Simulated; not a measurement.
# C2H10AlNSi: one molecule under many settings

How do the results and run time of C2H10AlNSi respond when the settings are drawn wide?

Computed with an electronic-structure code, Gaussian basis. Level: the settings change from run to run.

**1. The molecule**

The geometry comes from an earlier relaxation with PBE0-D4 in a triple-zeta def2 set; it is a stationary point, not always the lowest conformer.

SMILES `[CH3][AlH][CH2]N[SiH3]`, 15 atoms, charge 0, spin multiplicity 1.

Atoms are counted from 1 here; the program's logs count them from 0.

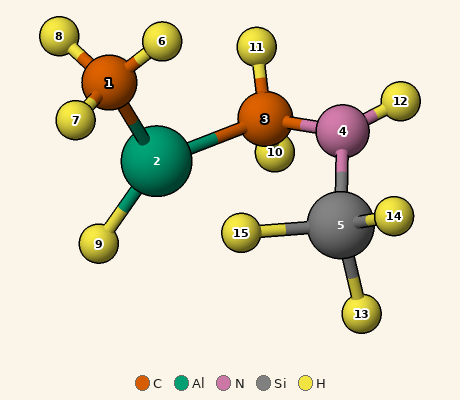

The geometry (carbon orange, aluminium teal, nitrogen pink, silicon grey, hydrogen yellow); atoms are numbered from 1 in the order of the file.

**2. RPBE/x2c-TZVPPall**

Options: unrestricted orbitals, a grid of angular degree 11.

in.yaml

```yaml
crystal:
  periodic: [false, false, false]
  atoms:
    - {symbol: C, position_ang: [-2.030909, -0.137778, 1.189803]}
    - {symbol: Al, position_ang: [-0.140427, 0.367584, 1.190360]}
    - {symbol: C, position_ang: [1.158956, -0.908287, 0.354020]}
    - {symbol: N, position_ang: [0.995989, -0.774384, -1.100231]}
    - {symbol: Si, position_ang: [0.709073, 0.794663, -1.676156]}
    - {symbol: H, position_ang: [-2.284447, -0.773597, 0.336942]}
    - {symbol: H, position_ang: [-2.694950, 0.731020, 1.176808]}
    - {symbol: H, position_ang: [-2.269990, -0.703620, 2.097824]}
    - {symbol: H, position_ang: [0.390104, 1.561892, 2.105038]}
    - {symbol: H, position_ang: [2.197970, -0.758105, 0.675488]}
    - {symbol: H, position_ang: [0.876330, -1.923992, 0.658584]}
    - {symbol: H, position_ang: [1.431640, -1.483551, -1.670636]}
    - {symbol: H, position_ang: [1.846870, 1.756022, -1.740390]}
    - {symbol: H, position_ang: [-0.013176, 0.822952, -2.972707]}
    - {symbol: H, position_ang: [-0.194832, 1.378179, -0.595549]}
basis:
  gaussian: {orbitals: x2c-TZVPPall, final_grid: {core_spheres: 5, valence_spheres: 4, degree: 11}}
magnetization: {spin_polarized: true, initial_magnetization: 0}
hamiltonian: {xc: {name: RPBE}}
output: {forces: true}
```

On the command line:

```
dft run in.yaml --threads 4 --pin off --events-out ev --progress --plain --max-ram 10444MiB
```

The program printed:

```text
Functional definition: RPBE
  name "RPBE"
  cite "Hammer, Hansen & Nørskov, Phys. Rev. B 59, 7413 (1999) doi:10.1103/PhysRevB.59.7413"
  cite "Perdew, Burke & Ernzerhof, Phys. Rev. Lett. 77, 3865 (1996) doi:10.1103/PhysRevLett.77.3865"
  parameter kappa = 0.804
  parameter beta = 0.06672455060314922
  exchange = rpbe_x(kappa = kappa, mu = beta*pi^2/3)
  correlation = pbe_c(beta = beta)
1674 factors; their error is unknown
mean field evaluation 1: about -18212.3255 eV, gradient 6.7e1 eV
mean field evaluation 2: about -18123.5603 eV, gradient 1.3e2 eV
mean field evaluation 4: about -18231.9318 eV, gradient 1.3e1 eV
mean field evaluation 8: about -18232.7059 eV, gradient 1.4e0 eV
mean field evaluation 16: about -18232.6790 eV, gradient 1.2e-3 eV
mean field -18232.67898679 eV, -670.0385942107 hartree, gradient 3.6e-5 eV, S^2 0.000000; 0 other end points of the search recorded, 0 dependent functions left out
the calculation of the forces begins
reference -18232.67903790 eV, -670.0385960891 hartree; 28, 28 occupied and 289, 289 virtual orbitals, 1674 factors
Total energy: -18232.67903790 eV, -670.0385960891 hartree
Relativity: scalar
Atom 0 at    -2.030909    -0.137778     1.189803 Å, force     0.044765     0.081683     0.098770 eV/Å
Atom 1 at    -0.140427     0.367584     1.190360 Å, force     0.025446     0.054447     0.191115 eV/Å
Atom 2 at     1.158956    -0.908287     0.354020 Å, force    -0.016144    -0.047627     0.210311 eV/Å
Atom 3 at     0.995989    -0.774384    -1.100231 Å, force    -0.157230    -0.185570    -0.089541 eV/Å
Atom 4 at     0.709073     0.794663    -1.676156 Å, force    -0.071731     0.386356    -0.422267 eV/Å
Atom 5 at    -2.284447    -0.773597     0.336942 Å, force    -0.134818    -0.121195    -0.256372 eV/Å
Atom 6 at    -2.694950     0.731020     1.176808 Å, force    -0.145770     0.186298    -0.027978 eV/Å
Atom 7 at    -2.269990    -0.703620     2.097824 Å, force    -0.099991    -0.197652     0.192023 eV/Å
Atom 8 at     0.390104     1.561892     2.105038 Å, force     0.076758     0.126866     0.116565 eV/Å
Atom 9 at     2.197970    -0.758105     0.675488 Å, force     0.375914    -0.006393     0.146189 eV/Å
Atom 10 at     0.876330    -1.923992     0.658584 Å, force    -0.047930    -0.225527     0.084339 eV/Å
Atom 11 at     1.431640    -1.483551    -1.670636 Å, force     0.199028    -0.304117    -0.138345 eV/Å
Atom 12 at     1.846870     1.756022    -1.740390 Å, force     0.155933     0.190510    -0.007283 eV/Å
Atom 13 at    -0.013176     0.822952    -2.972707 Å, force    -0.091632    -0.001559    -0.205048 eV/Å
Atom 14 at    -0.194832     1.378179    -0.595549 Å, force    -0.112598     0.063480     0.107522 eV/Å
Dipole moment:     0.143250    -0.245565    -0.311435 e Å
```

Wall time 4.3 s (4 threads of Intel Xeon Platinum 8175M at 2.50GHz, shared host); peak memory 0.56 GiB.

Largest force 0.577 eV/Å, dipole 2.03 D, ⟨S²⟩ 0.000.

**3. r2SCAN0/x2c-TZVPPall**

This run has multiplicity 3, high accuracy, the search for lower states set to off.

Changes to in.yaml since step 2:

```diff
@@ -19,5 +19,7 @@
 basis:
-  gaussian: {orbitals: x2c-TZVPPall, final_grid: {core_spheres: 5, valence_spheres: 4, degree: 11}}
-magnetization: {spin_polarized: true, initial_magnetization: 0}
-hamiltonian: {xc: {name: RPBE}}
+  gaussian: {orbitals: x2c-TZVPPall}
+magnetization: {spin_polarized: true, initial_magnetization: 2}
+hamiltonian: {xc: {name: r2SCAN0}}
+accuracy: high
+scf: {lower_state_search: off}
 output: {forces: true}
```

Launched as before.

The program printed:

```text
Functional definition: r2SCAN0
  name "r2SCAN0"
  cite "Bursch, Neugebauer, Ehlert & Grimme, J. Chem. Phys. 156, 134105 (2022) doi:10.1063/5.0086040"
  cite "Furness, Kaplan, Ning, Perdew & Sun, J. Phys. Chem. Lett. 11, 8208 (2020) doi:10.1021/acs.jpclett.0c02405"
  cite "Furness, Kaplan, Ning, Perdew & Sun, J. Phys. Chem. Lett. 11, 9248 (2020) doi:10.1021/acs.jpclett.0c03077"
  parent r2scan
  parameter a = 0.25
  parameter k0 = 0.174
  parameter k1 = 0.065
  parameter a1 = 4.9479
  exchange = (1 - a)*r2scan_x(k0 = k0, k1 = k1, a1 = a1) + a*exact_x
  correlation = r2scan_c
these checks for a lower state are left out or cut short: stability, starts, cluster_reference, orbital_swaps, neighbouring_geometries, increment
5705 factors; integrals over basis functions are off by at most 3.6e-8 eV
mean field evaluation 1: about -18211.8733 eV, gradient 5.2e1 eV
mean field evaluation 2: about -18196.2786 eV, gradient 7.3e1 eV
mean field evaluation 4: about -18223.3057 eV, gradient 1.4e1 eV
mean field evaluation 8: about -18224.6253 eV, gradient 7.0e-1 eV
mean field evaluation 16: about -18224.7361 eV, gradient 1.3e-1 eV
mean field evaluation 32: about -18224.7370 eV, gradient 8.4e-5 eV
mean field -18224.73704143 eV, -669.7467331022 hartree, gradient 7.8e-8 eV, S^2 2.015191; 0 other end points of the search recorded, 0 dependent functions left out
the calculation of the forces begins
reference -18224.73704499 eV, -669.7467332329 hartree; 29, 27 occupied and 288, 290 virtual orbitals, 5705 factors
Total energy: -18224.73704499 eV, -669.7467332329 hartree
Relativity: scalar
Atom 0 at    -2.030909    -0.137778     1.189803 Å, force    -0.129264    -0.430170     0.145791 eV/Å
Atom 1 at    -0.140427     0.367584     1.190360 Å, force    -0.212073     0.857337     0.530902 eV/Å
Atom 2 at     1.158956    -0.908287     0.354020 Å, force    -1.102198    -1.002455    -0.234488 eV/Å
Atom 3 at     0.995989    -0.774384    -1.100231 Å, force     1.823183    -1.534546     2.653600 eV/Å
Atom 4 at     0.709073     0.794663    -1.676156 Å, force    -0.753305     3.787372    -2.393159 eV/Å
Atom 5 at    -2.284447    -0.773597     0.336942 Å, force    -0.051968     0.101361     0.121143 eV/Å
Atom 6 at    -2.694950     0.731020     1.176808 Å, force     0.210191    -0.095244    -0.052859 eV/Å
Atom 7 at    -2.269990    -0.703620     2.097824 Å, force    -0.042072     0.083251    -0.199428 eV/Å
Atom 8 at     0.390104     1.561892     2.105038 Å, force     0.119420    -0.210026    -0.065373 eV/Å
Atom 9 at     2.197970    -0.758105     0.675488 Å, force    -0.138035     0.517396    -0.164676 eV/Å
Atom 10 at     0.876330    -1.923992     0.658584 Å, force     0.490268    -0.067772    -0.450243 eV/Å
Atom 11 at     1.431640    -1.483551    -1.670636 Å, force    -0.602061    -0.682440    -0.524834 eV/Å
Atom 12 at     1.846870     1.756022    -1.740390 Å, force     0.055506    -0.459583     0.166721 eV/Å
Atom 13 at    -0.013176     0.822952    -2.972707 Å, force     0.191615    -0.434939     0.182029 eV/Å
Atom 14 at    -0.194832     1.378179    -0.595549 Å, force     0.140793    -0.429543     0.284875 eV/Å
Dipole moment:     0.312492    -0.653955    -0.220215 e Å
Checks for a lower state left out: stability, starts, cluster_reference, orbital_swaps, neighbouring_geometries, increment
```

Run time: 70 s. Hardware: 4 threads of Intel Xeon Platinum 8175M at 2.50GHz, shared host; peak memory 3.2 GiB.

Largest force 4.543 eV/Å, dipole 3.64 D, ⟨S²⟩ 2.015.

**4. PBE0-DH/pcseg-2**

Set apart from the defaults: charge -1, multiplicity 2, relativity set to scalar.

Changes to in.yaml since step 3:

```diff
@@ -19,7 +19,5 @@
 basis:
-  gaussian: {orbitals: x2c-TZVPPall}
-magnetization: {spin_polarized: true, initial_magnetization: 2}
-hamiltonian: {xc: {name: r2SCAN0}}
-accuracy: high
-scf: {lower_state_search: off}
-output: {forces: true}
+  gaussian: {orbitals: pcseg-2}
+total_charge: -1
+magnetization: {spin_polarized: true, initial_magnetization: 1}
+hamiltonian: {xc: {name: PBE0-DH}, pseudopotentials: {relativity: scalar}}
```

Same command.

The program printed:

```text
Functional definition: PBE0-DH
  name "PBE0-DH"
  cite "Brémond & Adamo, J. Chem. Phys. 135, 024106 (2011) doi:10.1063/1.3604569"
  cite "Perdew, Burke & Ernzerhof, Phys. Rev. Lett. 77, 3865 (1996) doi:10.1103/PhysRevLett.77.3865"
  parameter a = 1/2
  parameter c = 1/8
  exchange = (1 - a)*pbe_x + a*exact_x
  correlation = (1 - c)*pbe_c + c*(mp2_os + mp2_ss)
1747 factors; integrals over basis functions are off by at most 1.2e-3 eV
mean field evaluation 1: about -18209.8609 eV, gradient 3.3e1 eV
mean field evaluation 2: about -18210.0463 eV, gradient 3.3e1 eV
mean field evaluation 4: about -18214.9927 eV, gradient 4.5e0 eV
mean field evaluation 8: about -18215.1055 eV, gradient 4.1e-1 eV
mean field evaluation 16: about -18215.1157 eV, gradient 2.4e-2 eV
mean field evaluation 32: about -18215.1158 eV, gradient 1.7e-5 eV
mean field -18215.11575461 eV, -669.3931573331 hartree, gradient 6.3e-6 eV, S^2 0.756350; 4 other end points of the search recorded, 0 dependent functions left out
13 core orbitals not correlated: weight in the atoms' cores, before any rotation towards them, 1.000 or more for the frozen orbitals, at most 0.000 for the correlated occupied ones
reference -18215.11579064 eV, -669.3931586570 hartree; 16, 15 occupied and 269, 270 virtual orbitals, 1747 factors
second order -26.85312526 eV of doubles, -0.00000000 eV of singles
Total energy: -18218.47243130 eV, -669.5165129260 hartree
Relativity: scalar
```

Run time: 22 s. Hardware: 4 threads of Intel Xeon Platinum 8175M at 2.50GHz, shared host; peak memory 1.1 GiB.

⟨S²⟩ 0.756.

**5. BLYP/6-31++G****

Options: multiplicity 3, D3(BJ) dispersion.

Changes to in.yaml since step 4:

```diff
@@ -19,5 +19,4 @@
 basis:
-  gaussian: {orbitals: pcseg-2}
-total_charge: -1
-magnetization: {spin_polarized: true, initial_magnetization: 1}
-hamiltonian: {xc: {name: PBE0-DH}, pseudopotentials: {relativity: scalar}}
+  gaussian: {orbitals: "6-31++G**"}
+magnetization: {spin_polarized: true, initial_magnetization: 2}
+hamiltonian: {xc: {name: BLYP}, dispersion: d3bj}
```

Launched as before.

The program printed:

```text
Functional definition: BLYP
  name "BLYP"
  cite "Becke, Phys. Rev. A 38, 3098 (1988) doi:10.1103/PhysRevA.38.3098"
  cite "Lee, Yang & Parr, Phys. Rev. B 37, 785 (1988) doi:10.1103/PhysRevB.37.785"
  parameter beta = 0.0042
  parameter a = 0.04918
  parameter b = 0.132
  parameter c = 0.2533
  parameter d = 0.349
  exchange = b88_x(beta = beta)
  correlation = lyp_c(a = a, b = b, c = c, d = d)
1674 factors; their error is unknown
mean field evaluation 1: about -18159.5629 eV, gradient 8.2e1 eV
mean field evaluation 2: about -17874.9900 eV, gradient 1.8e2 eV
mean field evaluation 4: about -18178.4433 eV, gradient 5.2e1 eV
mean field evaluation 8: about -18194.2740 eV, gradient 6.4e0 eV
mean field evaluation 16: about -18194.5832 eV, gradient 2.0e-1 eV
mean field evaluation 32: about -18191.1669 eV, gradient 1.6e1 eV
mean field evaluation 64: about -18193.7818 eV, gradient 3.8e0 eV
mean field -18194.58337797 eV, -668.6386064089 hartree, gradient 2.7e-5 eV, S^2 2.002975; 8 other end points of the search recorded, 0 dependent functions left out
reference -18194.58387388 eV, -668.6386246331 hartree; 29, 27 occupied and 134, 136 virtual orbitals, 1674 factors
Total energy: -18195.32407422 eV, -668.6658264939 hartree
```

Run time: 11 s. Hardware: 4 threads of Intel Xeon Platinum 8175M at 2.50GHz, shared host; peak memory 0.37 GiB.

⟨S²⟩ 2.003.

**6. BLYP/pcseg-2**

Options: a point charge of 2.00 e beside it, D3(BJ) dispersion.

Changes to in.yaml since step 5:

```diff
@@ -19,4 +19,4 @@
 basis:
-  gaussian: {orbitals: "6-31++G**"}
-magnetization: {spin_polarized: true, initial_magnetization: 2}
+  gaussian: {orbitals: pcseg-2, point_charges: [{charge: 2.00, position_ang: [4.718, 0.397, 0.457]}]}
 hamiltonian: {xc: {name: BLYP}, dispersion: d3bj}
+output: {forces: true}
```

Same command.

The program printed:

```text
Functional definition: BLYP
  name "BLYP"
  cite "Becke, Phys. Rev. A 38, 3098 (1988) doi:10.1103/PhysRevA.38.3098"
  cite "Lee, Yang & Parr, Phys. Rev. B 37, 785 (1988) doi:10.1103/PhysRevB.37.785"
  parameter beta = 0.0042
  parameter a = 0.04918
  parameter b = 0.132
  parameter c = 0.2533
  parameter d = 0.349
  exchange = b88_x(beta = beta)
  correlation = lyp_c(a = a, b = b, c = c, d = d)
1510 factors; their error is unknown
mean field evaluation 1: about -18177.9320 eV, gradient 1.1e2 eV
mean field evaluation 2: about -18061.9013 eV, gradient 2.0e2 eV
mean field evaluation 4: about -18196.8504 eV, gradient 5.0e1 eV
mean field evaluation 8: about -18203.2445 eV, gradient 1.1e1 eV
mean field evaluation 16: about -18203.8092 eV, gradient 1.8e-1 eV
mean field evaluation 32: about -18202.5627 eV, gradient 4.5e0 eV
mean field -18203.80938606 eV, -668.9776559527 hartree, gradient 8.2e-6 eV, S^2 0.000000; 3 other end points of the search recorded, 0 dependent functions left out
the calculation of the forces begins
reference -18203.80987213 eV, -668.9776738154 hartree; 28, 28 occupied and 270, 270 virtual orbitals, 1510 factors
Total energy: -18204.55007247 eV, -669.0048756762 hartree
Atom 0 at    -2.030909    -0.137778     1.189803 Å, force    -0.137727    -0.445609    -0.291707 eV/Å
Atom 1 at    -0.140427     0.367584     1.190360 Å, force    -0.653402     0.777960     0.929609 eV/Å
Atom 2 at     1.158956    -0.908287     0.354020 Å, force    -0.962952    -0.843764    -0.952481 eV/Å
Atom 3 at     0.995989    -0.774384    -1.100231 Å, force     0.756483    -0.511047     1.385290 eV/Å
Atom 4 at     0.709073     0.794663    -1.676156 Å, force    -1.299220     1.190559    -0.815397 eV/Å
Atom 5 at    -2.284447    -0.773597     0.336942 Å, force    -0.047483    -0.084479    -0.077261 eV/Å
Atom 6 at    -2.694950     0.731020     1.176808 Å, force     0.137139     0.288921    -0.020737 eV/Å
Atom 7 at    -2.269990    -0.703620     2.097824 Å, force     0.141251    -0.092056     0.127256 eV/Å
Atom 8 at     0.390104     1.561892     2.105038 Å, force     0.322041    -0.127532    -0.201181 eV/Å
Atom 9 at     2.197970    -0.758105     0.675488 Å, force     3.421513     2.654354    -0.901800 eV/Å
Atom 10 at     0.876330    -1.923992     0.658584 Å, force     0.661066    -0.255578     0.038001 eV/Å
Atom 11 at     1.431640    -1.483551    -1.670636 Å, force    -0.359298    -0.619212    -0.241365 eV/Å
Atom 12 at     1.846870     1.756022    -1.740390 Å, force     0.558040    -0.128495     0.246633 eV/Å
Atom 13 at    -0.013176     0.822952    -2.972707 Å, force     0.161602    -0.057182     0.079308 eV/Å
Atom 14 at    -0.194832     1.378179    -0.595549 Å, force     0.198853    -0.103271    -0.034051 eV/Å
Dipole moment:    -2.164911    -0.092484    -0.863620 e Å
```

Run time: 7 s. Hardware: 4 threads of Intel Xeon Platinum 8175M at 2.50GHz, shared host; peak memory 0.49 GiB.

Largest force 4.423 eV/Å, dipole 11.20 D.

**7. wB97X-V/cc-pVTZ**

This run has a point charge of 1.00 e beside it, high accuracy.

Changes to in.yaml since step 6:

```diff
@@ -19,4 +19,5 @@
 basis:
-  gaussian: {orbitals: pcseg-2, point_charges: [{charge: 2.00, position_ang: [4.718, 0.397, 0.457]}]}
-hamiltonian: {xc: {name: BLYP}, dispersion: d3bj}
+  gaussian: {orbitals: cc-pVTZ, point_charges: [{charge: 1.00, position_ang: [6.501, 0.944, 0.122]}]}
+hamiltonian: {xc: {name: wB97X-V}}
+accuracy: high
 output: {forces: true}
```

The command is unchanged.

The program printed:

```text
Functional definition: wB97X-V
  name "wB97X-V"
  cite "Mardirossian & Head-Gordon, Phys. Chem. Chem. Phys. 16, 9904 (2014) doi:10.1039/C3CP54374A"
  cite "Becke, J. Chem. Phys. 107, 8554 (1997) doi:10.1063/1.475007"
  cite "Vydrov & Van Voorhis, J. Chem. Phys. 133, 244103 (2010) doi:10.1063/1.3521275"
  parameter omega = 0.3/bohr
  parameter cx = 0.167
  parameter cx1 = 0.603
  parameter cx2 = 1.194
  parameter css0 = 0.556
  parameter css1 = -0.257
  parameter cos0 = 1.219
  parameter cos1 = -1.850
  parameter b = 6.0
  parameter c = 0.01
  exchange = spin_sum(e_x_unif_sr(omega)*poly(b97_u_x, 1 - cx, cx1, cx2)) + cx*exact_x_sr(omega) + exact_x_lr(omega)
  correlation = spin_sum(e_c_pw_same_spin*poly(b97_u_same, css0, css1))
      + integral(e_c_pw_opposite_spin*poly(b97_u_opposite, cos0, cos1)) + vv10(b, c)
5438 factors; integrals over basis functions are off by at most 1.5e-8 eV
662 factors; integrals over basis functions are off by at most 2.2e-9 eV
mean field evaluation 1: about -18193.2374 eV, gradient 5.7e1 eV
mean field evaluation 2: about -18194.7798 eV, gradient 5.1e1 eV
mean field evaluation 4: about -18200.2393 eV, gradient 2.5e0 eV
mean field evaluation 8: about -18200.3543 eV, gradient 1.1e-1 eV
mean field evaluation 16: about -18200.3543 eV, gradient 8.0e-5 eV
mean field -18200.35433190 eV, -668.8506850542 hartree, gradient 3.6e-8 eV, S^2 0.000000; 0 other end points of the search recorded, 0 dependent functions left out
the calculation of the forces begins
reference -18200.35433165 eV, -668.8506850448 hartree; 28, 28 occupied and 270, 270 virtual orbitals, 5438 factors
Total energy: -18200.35433165 eV, -668.8506850448 hartree
Atom 0 at    -2.030909    -0.137778     1.189803 Å, force     0.068223     0.005689    -0.010592 eV/Å
Atom 1 at    -0.140427     0.367584     1.190360 Å, force    -0.279810     0.017432     0.202879 eV/Å
Atom 2 at     1.158956    -0.908287     0.354020 Å, force    -0.021369    -0.093783     0.195471 eV/Å
Atom 3 at     0.995989    -0.774384    -1.100231 Å, force     0.264849    -0.145766    -0.136650 eV/Å
Atom 4 at     0.709073     0.794663    -1.676156 Å, force    -0.471703     0.222551    -0.214221 eV/Å
Atom 5 at    -2.284447    -0.773597     0.336942 Å, force    -0.029051    -0.016900    -0.010094 eV/Å
Atom 6 at    -2.694950     0.731020     1.176808 Å, force    -0.009455     0.002656    -0.001772 eV/Å
Atom 7 at    -2.269990    -0.703620     2.097824 Å, force    -0.014073    -0.006365     0.000230 eV/Å
Atom 8 at     0.390104     1.561892     2.105038 Å, force     0.120581     0.007787    -0.028460 eV/Å
Atom 9 at     2.197970    -0.758105     0.675488 Å, force     0.148729    -0.036789     0.028892 eV/Å
Atom 10 at     0.876330    -1.923992     0.658584 Å, force     0.034182     0.015855     0.011394 eV/Å
Atom 11 at     1.431640    -1.483551    -1.670636 Å, force    -0.084891    -0.063237    -0.020407 eV/Å
Atom 12 at     1.846870     1.756022    -1.740390 Å, force     0.148944     0.020579     0.024964 eV/Å
Atom 13 at    -0.013176     0.822952    -2.972707 Å, force     0.078467     0.023838     0.024548 eV/Å
Atom 14 at    -0.194832     1.378179    -0.595549 Å, force     0.084000     0.033787    -0.082632 eV/Å
Dipole moment:    -0.114020    -0.257638    -0.331965 e Å
```

Wall time 75 s (4 threads of Intel Xeon Platinum 8175M at 2.50GHz, shared host); peak memory 3.5 GiB.

Largest force 0.564 eV/Å, dipole 2.09 D.

(Part 1 of 2 ends here.)
